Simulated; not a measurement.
# The cluster Al4F2−: geometry, orbitals and charge

Aim: characterise the cluster Al4F2− as a doublet: its structure, frontier levels and distribution of charge and spin.

The runs use an electronic-structure code, Gaussian basis; UKS PBE0-D4/def2-TZVPD.

The runs, in order: a search for the lowest solution at PBE0-D4/def2-SVP; a single point at PBE0-D4/def2-TZVPD.

3 further runs of the same task are left out: 3 set aside as unsound or not needed. Runs told in other sessions of the task aren't counted.

### 1 The relaxed structure

The doublet was relaxed beforehand with PBE-D4/def2-SVPD. At that level it is the lowest of the isomers that a small search found.

6 atoms, charge -1, spin multiplicity 2.

Atoms are counted from 1 here; the program's logs count them from 0.

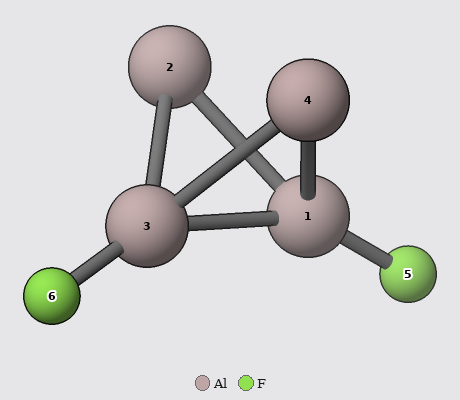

The geometry (aluminium light grey, fluorine green); atoms are numbered from 1 in the order of the file.

As a file:

```xyz
6
Al4F2
Al   -0.77595    0.97794   -0.38276
Al   -1.48747   -1.32160    0.58652
Al    0.92455   -0.88331   -0.26443
Al    0.43749    0.52856    2.02610
F    -1.43050    2.40869   -1.11353
F     2.33187   -1.71029   -0.85189
```

The ion is computed in the gas phase, without counter-ions or solvent.

Bonds by kind at the end (by distance):

| bond | count | shortest (Å) | longest (Å) |
| --- | --- | --- | --- |
| Al–Al | 5 | 2.524 | 2.734 |
| Al–F | 2 | 1.735 | 1.735 |

### 2 Searching for the lowest solution, PBE0-D4/def2-SVP

start.molden holds the orbitals of an earlier run on this state, given as this run's starting guess.

in.yaml reads:

```yaml
crystal:
  periodic: [false, false, false]
  atoms:
    - {symbol: Al, position_ang: [-0.775951, 0.977937, -0.382762]}
    - {symbol: Al, position_ang: [-1.487466, -1.321596, 0.586525]}
    - {symbol: Al, position_ang: [0.924547, -0.883311, -0.264430]}
    - {symbol: Al, position_ang: [0.437494, 0.528564, 2.026095]}
    - {symbol: F, position_ang: [-1.430505, 2.408695, -1.113530]}
    - {symbol: F, position_ang: [2.331871, -1.710289, -0.851889]}
basis:
  gaussian: {orbitals: def2-SVP, initial_orbitals: start.molden}
total_charge: -1
magnetization: {spin_polarized: true, initial_magnetization: 1}
hamiltonian: {xc: pbe0, dispersion: d4}
output: {orbitals: {seedname: orbitals}}
```

Command:

```bash
> dft run in.yaml --threads 4 --pin off --events-out ev --progress --plain --max-ram 4787MiB
```

Log:

```text
Functional definition: PBE0
  name "PBE0"
  cite "Adamo & Barone, J. Chem. Phys. 110, 6158 (1999) doi:10.1063/1.478522"
  cite "Perdew, Burke & Ernzerhof, Phys. Rev. Lett. 77, 3865 (1996) doi:10.1103/PhysRevLett.77.3865"
  parent pbe
  parameter a = 0.25
  parameter kappa = 0.804
  parameter beta = 0.06672455060314922
  exchange = (1 - a)*pbe_x(kappa = kappa, mu = beta*pi^2/3) + a*exact_x
  correlation = pbe_c(beta = beta)
884 factors; integrals over basis functions are off by at most 7.6e-4 eV
mean field evaluation 1: about -31765.5629 eV, gradient 1.3e2 eV
mean field evaluation 2: about -31781.9684 eV, gradient 1.8e1 eV
mean field evaluation 4: about -31795.6611 eV, gradient 2.6e0 eV
mean field evaluation 8: about -31796.0565 eV, gradient 7.1e-1 eV
mean field evaluation 16: about -31796.0803 eV, gradient 2.2e-5 eV
mean field evaluation 32: about -31796.0791 eV, gradient 5.4e-2 eV
mean field evaluation 64: about -31795.7756 eV, gradient 1.7e0 eV
mean field -31796.08030775 eV, -1168.4843991526 hartree, gradient 4.1e-6 eV, S^2 0.846504; 7 other end points of the search recorded, 0 dependent functions left out
reference -31796.08034179 eV, -1168.4844004034 hartree; 36, 35 occupied and 64, 65 virtual orbitals, 884 factors
Total energy: -31796.26310368 eV, -1168.4911167789 hartree
```

Run time: 15 s. Hardware: 4 threads of Arm Neoverse N1, shared host.

Report: HOMO -0.70 eV, LUMO 1.29 eV (over both spins); ⟨S²⟩ 0.847 (pure: 0.75).

### 3 Single point, PBE0-D4/def2-TZVPD

in.yaml: that of step 2 with these lines changed.

```diff
@@ -10,3 +10,3 @@
 basis:
-  gaussian: {orbitals: def2-SVP, initial_orbitals: start.molden}
+  gaussian: {orbitals: def2-TZVPD, initial_orbitals: start.molden}
 total_charge: -1
@@ -14,2 +14,3 @@
 hamiltonian: {xc: pbe0, dispersion: d4}
+scf: {omitted_lower_state_checks: [starts]}
 output: {orbitals: {seedname: orbitals}}
```

The command is unchanged.

Log:

```text
Functional definition: PBE0
  name "PBE0"
  cite "Adamo & Barone, J. Chem. Phys. 110, 6158 (1999) doi:10.1063/1.478522"
  cite "Perdew, Burke & Ernzerhof, Phys. Rev. Lett. 77, 3865 (1996) doi:10.1103/PhysRevLett.77.3865"
  parent pbe
  parameter a = 0.25
  parameter kappa = 0.804
  parameter beta = 0.06672455060314922
  exchange = (1 - a)*pbe_x(kappa = kappa, mu = beta*pi^2/3) + a*exact_x
  correlation = pbe_c(beta = beta)
these checks for a lower state are left out or cut short: starts
1570 factors; their error is unknown
mean field evaluation 1: about -31807.7432 eV, gradient 1.4e2 eV
mean field evaluation 2: about -31812.0079 eV, gradient 5.1e0 eV
mean field evaluation 4: about -31812.2790 eV, gradient 5.2e-3 eV
mean field evaluation 8: about -31812.3416 eV, gradient 1.5e-5 eV
mean field -31812.34160107 eV, -1169.0819906597 hartree, gradient 6.7e-6 eV, S^2 0.838048; 0 other end points of the search recorded, 0 dependent functions left out
reference -31812.34164831 eV, -1169.0819923957 hartree; 36, 35 occupied and 216, 217 virtual orbitals, 1570 factors
Total energy: -31812.52441019 eV, -1169.0887087711 hartree
Checks for a lower state left out: starts
```

Run time: 45 s. Hardware: 4 threads of Arm Neoverse N1, shared host; peak memory 1.6 GiB.

From the report: HOMO -0.81 eV, LUMO 1.16 eV (over both spins); ⟨S²⟩ 0.838 (pure: 0.75).

Mulliken charges, from this run's orbitals:

```csv
atom,value (e)
Al1,0.35
Al2,-0.35
Al3,0.35
Al4,-0.34
F5,-0.51
F6,-0.51
```

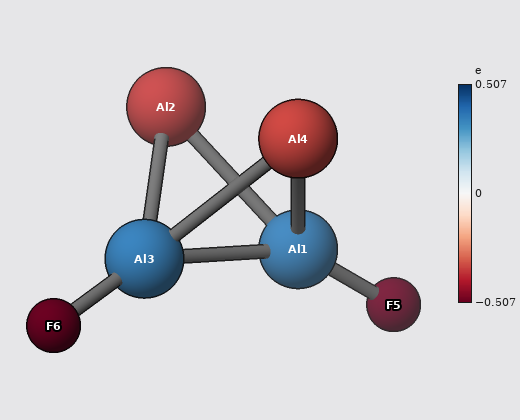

Mulliken charges, from this run's orbitals, as colours on the atoms.

Mulliken spin populations:

```
atom  value (e)
 Al1       0.27
 Al2       0.34
 Al3       0.27
 Al4       0.11
  F5       0.01
  F6       0.01
```

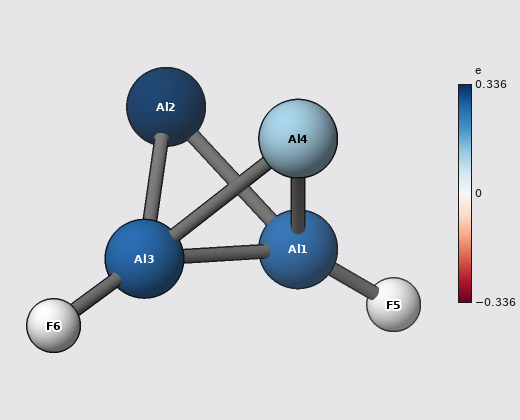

Mulliken spin populations, as colours on the atoms.

Largest Mayer bond orders: Al1–F5 0.92; Al3–F6 0.92; Al1–Al2 0.74; Al2–Al3 0.74; Al1–Al3 0.74; Al2–Al4 0.65; Al1–Al4 0.61; Al3–Al4 0.61.

### 4 What came out

| quantity | value |
| --- | --- |
| point group | Cs |
| commonest bond | Al–Al, 5 of mean length 2.637 Å |
| HOMO, LUMO at PBE0-D4/def2-TZVPD (over both spins) | -0.81, 1.16 eV |
| ⟨S²⟩ | 0.838 |

What this shows: No usable vibrations, so a minimum isn't proven. Whether this spin is the lowest isn't tested here.
